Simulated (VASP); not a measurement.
## Shielding tensors and field gradients of Al2O3 (Corundum)

Aim: NMR shielding tensors and field gradients of Al2O3 (Corundum). The cell has space group R-3c. The start is a cell from a database of measured crystal structures.

Program: VASP 6.6.1. Level of theory: PBE; plane waves and PAW (Al, O), in the first sound run; inputs show where later runs differ. Results are calculated unless marked as measured.

### Step 1. Set-up

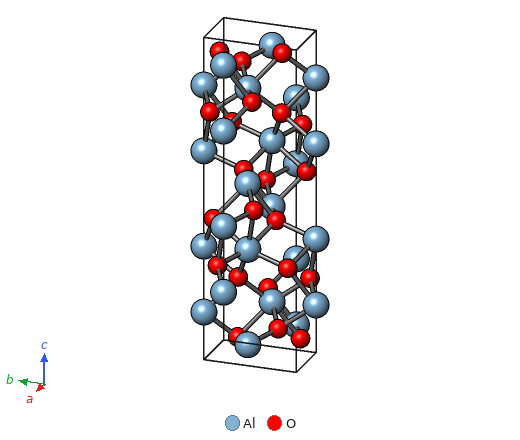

Start, viewed from a free direction; aluminium light blue, oxygen red. This picture shows the conventional cell, with its axes. Some periodic images of atoms are drawn too.

As a file:

```xyz
10
Lattice="2.3803 1.3742 4.3319 -2.3803 1.3742 4.3319 0.0000 -2.7485 4.3319" Properties=species:S:1:pos:R:3 pbc="T T T"
Al    0.0000    0.0000    4.5765
Al    0.0000    0.0000    1.9213
Al    0.0000    0.0000    8.4191
Al    0.0000    0.0000   11.0743
O    -0.9203    1.3742    7.5808
O    -0.7300   -1.4841    7.5808
O     1.6503    0.1099    7.5808
O     0.9203   -1.3742    5.4148
O     0.7300    1.4841    5.4148
O    -1.6503   -0.1099    5.4148
```

### Step 2. Ground state

Linear response needs an insulator, so the gap is checked first.

Input file INCAR:

```
SYSTEM = Al2O3
PREC = Accurate
ENCUT = 520
EDIFF = 1E-07
NELM = 100
ISMEAR = 0
SIGMA = 0.01
LREAL = .FALSE.
ALGO = Normal
GGA = PE
NBANDS = 34
LORBIT = 11
LWAVE = .FALSE.
LCHARG = .FALSE.
KPAR = 4
```

Input file POSCAR:

```
Al2O3
1.0
    2.3802500000      1.3742379782      4.3318666667
   -2.3802500000      1.3742379782      4.3318666667
    0.0000000000     -2.7484759565      4.3318666667
Al O
4 6
Direct
    0.3521600000      0.3521600000      0.3521600000
    0.1478400000      0.1478400000      0.1478400000
    0.6478400000      0.6478400000      0.6478400000
    0.8521600000      0.8521600000      0.8521600000
    0.5566800000      0.9433200000      0.2500000000
    0.2500000000      0.5566800000      0.9433200000
    0.9433200000      0.2500000000      0.5566800000
    0.4433200000      0.0566800000      0.7500000000
    0.7500000000      0.4433200000      0.0566800000
    0.0566800000      0.7500000000      0.4433200000
```

Input file KPOINTS:

```
Automatic mesh
0
Gamma
6 6 6
0 0 0
```

The projector-augmented-wave data sets are Al and O (PBE family, release 64).

Started as:

```console
$ mpirun -np 4 vasp_std
```

What it wrote:

```text
[banner, memory and clock lines left out]
running    4 mpi-ranks, on    1 nodes
 distrk:  each k-point on    1 cores,    4 groups
 distr:  one band on    1 cores,    1 groups

 POSCAR found type information on POSCAR AlO
 POSCAR found :  2 types and      10 ions
 LDA part: xc-table for (Slater+PW92), standard interpolation
 POSCAR, INCAR and KPOINTS ok, starting setup
 FFT: planning ... GRIDC
 FFT: planning ... GRID_SOFT
 FFT: planning ... GRID
 WAVECAR not read
 entering main loop
       N       E                     dE             d eps       ncg     rms          rms(c)
DAV:   1     0.230490467942E+03    0.23049E+03   -0.25406E+04  2176   0.134E+03
DAV:   2    -0.700369219507E+02   -0.30053E+03   -0.29006E+03  2782   0.291E+02
DAV:   3    -0.827158867660E+02   -0.12679E+02   -0.12639E+02  2806   0.618E+01
DAV:   4    -0.828135323634E+02   -0.97646E-01   -0.97592E-01  2656   0.625E+00
DAV:   5    -0.828147354069E+02   -0.12030E-02   -0.12029E-02  2764   0.693E-01    0.176E+01
DAV:   6    -0.746885378710E+02    0.81262E+01   -0.29676E+01  2650   0.293E+01    0.598E+00
DAV:   7    -0.747276928055E+02   -0.39155E-01   -0.84175E-01  2636   0.465E+00    0.328E+00
DAV:   8    -0.747468311752E+02   -0.19138E-01   -0.83378E-02  2598   0.225E+00    0.688E-01
DAV:   9    -0.747508676875E+02   -0.40365E-02   -0.21215E-02  2798   0.806E-01    0.315E-01
DAV:  10    -0.747514995654E+02   -0.63188E-03   -0.75800E-04  2448   0.168E-01    0.705E-02
DAV:  11    -0.747514627370E+02    0.36828E-04   -0.36128E-04  2734   0.108E-01    0.223E-02
DAV:  12    -0.747514651338E+02   -0.23967E-05   -0.20921E-05  2562   0.276E-02    0.536E-03
DAV:  13    -0.747514647025E+02    0.43124E-06   -0.31331E-06  2702   0.984E-03    0.118E-03
DAV:  14    -0.747514645942E+02    0.10829E-06   -0.15728E-07  1876   0.248E-03    0.628E-04
DAV:  15    -0.747514646585E+02   -0.64246E-07   -0.15226E-08  1430   0.799E-04
   1 F= -.74751465E+02 E0= -.74751465E+02  d E =-.129585E-41
```

Run time: 18 s. Hardware: 4 MPI ranks of Intel Xeon 6975P-C (Granite Rapids), shared host; peak memory 1.1 GiB; 65 s of CPU time.

Lines that name or quote the potential files are left out of all logs, and their timing lines are given in words.

From OUTCAR (step 2):

```text
ion  position               nearest neighbor table
   1  0.352  0.352  0.352-   9 1.85  10 1.85   8 1.85   7 1.97   5 1.97   6 1.97   2 2.66   3 2.79
                             3 2.79   3 2.79   2 3.22   2 3.22   2 3.22
   2  0.148  0.148  0.148-  10 1.85   9 1.85   8 1.85   6 1.97   5 1.97   7 1.97   1 2.66   4 2.79
                             4 2.79   4 2.79   1 3.22   1 3.22   1 3.22
   3  0.648  0.648  0.648-   6 1.85   7 1.85   5 1.85  10 1.97   8 1.97   9 1.97   4 2.66   1 2.79
                             1 2.79   1 2.79   4 3.22   4 3.22   4 3.22
   4  0.852  0.852  0.852-   7 1.85   6 1.85   5 1.85   9 1.97   8 1.97  10 1.97   3 2.66   2 2.79
                             2 2.79   2 2.79   3 3.22   3 3.22   3 3.22
   5  0.557  0.943  0.250-   3 1.85   4 1.85   1 1.97   2 1.97
   6  0.250  0.557  0.943-   3 1.85   4 1.85   2 1.97   1 1.97
   7  0.943  0.250  0.557-   4 1.85   3 1.85   1 1.97   2 1.97
   8  0.443  0.057  0.750-   1 1.85   2 1.85   3 1.97   4 1.97
   9  0.750  0.443  0.057-   1 1.85   2 1.85   4 1.97   3 1.97
  10  0.057  0.750  0.443-   2 1.85   1 1.85   3 1.97   4 1.97

  LATTYP: Found a trigonal (rhomboedric) cell.
 ALAT       =     5.1302230849
 COS(alpha) =     0.5694707703

 Subroutine GETGRP returns: Found 12 space group operations
 (whereof  6 operations were pure point group operations)

The static configuration has the point symmetry S_6 .
 The point group associated with its full space group is D_3d.

 Found     32 irreducible k-points:

   k-points           NKPTS =     32   k-points in BZ     NKDIM =     32   number of bands    NBANDS=     34

   dimension x,y,z NGX =    40 NGY =   40 NGZ =   40
   dimension x,y,z NGXF=    80 NGYF=   80 NGZF=   80

   ENCUT  =  520.0 eV  38.22 Ry    6.18 a.u.   9.54  9.54  9.54*2*pi/ulx,y,z

   NELECT =      48.0000    total number of electrons

 k-points in reciprocal lattice and weights: Automatic mesh
   0.00000000  0.00000000  0.00000000       0.005
   0.16666667  0.00000000  0.00000000       0.028
   0.33333333 -0.00000000 -0.00000000       0.028
   0.50000000 -0.00000000 -0.00000000       0.014
   0.16666667  0.16666667  0.00000000       0.028
   0.33333333  0.16666667 -0.00000000       0.056
   0.50000000  0.16666667  0.00000000       0.056
  -0.33333333  0.16666667  0.00000000       0.056
  -0.16666667  0.16666667  0.00000000       0.028
[...]
-0.33333333  0.50000000  0.33333333       0.028
   0.50000000  0.50000000  0.50000000       0.005

 average (electrostatic) potential at core
       1 -71.4552       2 -71.4552       3 -71.4552       4 -71.4552       5 -67.0387
       6 -67.0387       7 -67.0387       8 -67.0387       9 -67.0387      10 -67.0387

 E-fermi :   6.2358

 k-point     1 :       0.0000    0.0000    0.0000
  band No.  band energies     occupation
    ...
     20       5.6493      2.00000
     21       5.6493      2.00000
     22       6.0983      2.00000
     23       6.0983      2.00000
     24       6.1431      2.00000
     25      12.3578      0.00000
     26      15.2808      0.00000
     27      16.8769      0.00000
     28      17.6614      0.00000
     29      17.6614      0.00000
    ...

 k-point     2 :       0.1667    0.0000    0.0000
  band No.  band energies     occupation
    ...
     20       5.2703      2.00000
     21       5.4607      2.00000
     22       5.7979      2.00000
     23       6.0592      2.00000
     24       6.0928      2.00000
     25      12.9883      0.00000
     26      15.7909      0.00000
     27      16.4434      0.00000
     28      17.3637      0.00000
     29      17.3810      0.00000
    ...

 k-point     3 :       0.3333   -0.0000   -0.0000
  band No.  band energies     occupation
    ...
     20       4.7658      2.00000
     21       5.3001      2.00000
     22       5.5945      2.00000
     23       5.9131      2.00000
     24       5.9585      2.00000
     25      14.3025      0.00000
     26      15.9361      0.00000
     27      16.2986      0.00000
     28      16.6654      0.00000
     29      17.0568      0.00000
    ...

  Total        3.9271181      3.9271181      3.5920241      0.0000000     -0.0000000      0.0000000
  in kB       74.0071521     74.0071521     67.6922530      0.0000000     -0.0000000      0.0000000
  external PRESSURE =      71.9021857 kB  Pullay stress =       0.0000000 kB

  energy-cutoff  :      520.00
  volume of cell :       85.02
      direct lattice vectors                 reciprocal lattice vectors
     2.380250000  1.374237978  4.331866667     0.210061968  0.121279334  0.076949121
    -2.380250000  1.374237978  4.331866667    -0.210061968  0.121279334  0.076949121
     0.000000000 -2.748475957  4.331866667     0.000000000 -0.242558668  0.076949121

 POSITION                                       TOTAL-FORCE (eV/Angst)
 -----------------------------------------------------------------------------------
      0.00000     -0.00000      4.57653         0.000000      0.000000     -0.024355
      0.00000     -0.00000      1.92127         0.000000     -0.000000      0.024355
      0.00000     -0.00000      8.41907         0.000000     -0.000000      0.024355
      0.00000     -0.00000     11.07433         0.000000      0.000000     -0.024355
     -0.92030      1.37424      7.58077        -0.026252     -0.000000     -0.000000
     -0.72998     -1.48412      7.58077         0.013126     -0.022735      0.000000
      1.65027      0.10988      7.58077         0.013126      0.022735      0.000000
      0.92030     -1.37424      5.41483         0.026252     -0.000000      0.000000
      0.72998      1.48412      5.41483        -0.013126      0.022735      0.000000
     -1.65027     -0.10988      5.41483        -0.013126     -0.022735      0.000000
 -----------------------------------------------------------------------------------
    total drift:                               -0.000000      0.000000     -0.000000

  FREE ENERGIE OF THE ION-ELECTRON SYSTEM (eV)
  ---------------------------------------------------
  free  energy   TOTEN  =       -74.7514646585 eV

  energy  without entropy=      -74.7514646585  energy(sigma->0) =      -74.75146466

 total charge
# of ion       s       p       d       tot
------------------------------------------
    1        0.312   0.402   0.000   0.714
    2        0.312   0.402   0.000   0.714
    3        0.312   0.402   0.000   0.714
    4        0.312   0.402   0.000   0.714
    5        1.548   3.646   0.000   5.194
    6        1.548   3.646   0.000   5.194
    7        1.548   3.646   0.000   5.194
    8        1.548   3.646   0.000   5.194
    9        1.548   3.646   0.000   5.194
   10        1.548   3.646   0.000   5.194
--------------------------------------------------
tot         10.533  23.486   0.000  34.019

[... 3 further parts left out ...]
```

The gap is read on the k-mesh alone, so it is an upper bound where the band edges lie off the mesh.

Numbers from this step:

| Property | Result |
| --- | --- |
| free energy (TOTEN) | -74.7515 eV |
| Fermi energy | 6.236 eV |
| pressure | 7.190 GPa |
| gap on the k-mesh | 6.215 eV |
| least direct gap on the k-mesh | 6.215 eV |

The cell has a gap of 6.21 eV on this mesh and a pressure of +7.2 GPa, which holds the misfit of the given cell and coordinates with this functional, and any error of cutoff, mesh and data sets.

[end of part 1 of 5]

[Lines on the potential files, build, host, timing and source positions are cut from VASP's logs without a mark.]

[Logs are printed without paths, hosts, clocks, repeated set-up lines and the standing remarks that a program may print on its own settings, such as how far it seeks lower states.]

[Hosts, paths, dates, database ids (printed as entryN), source tags and the programs' standing remarks are cut or masked in the printed files.]
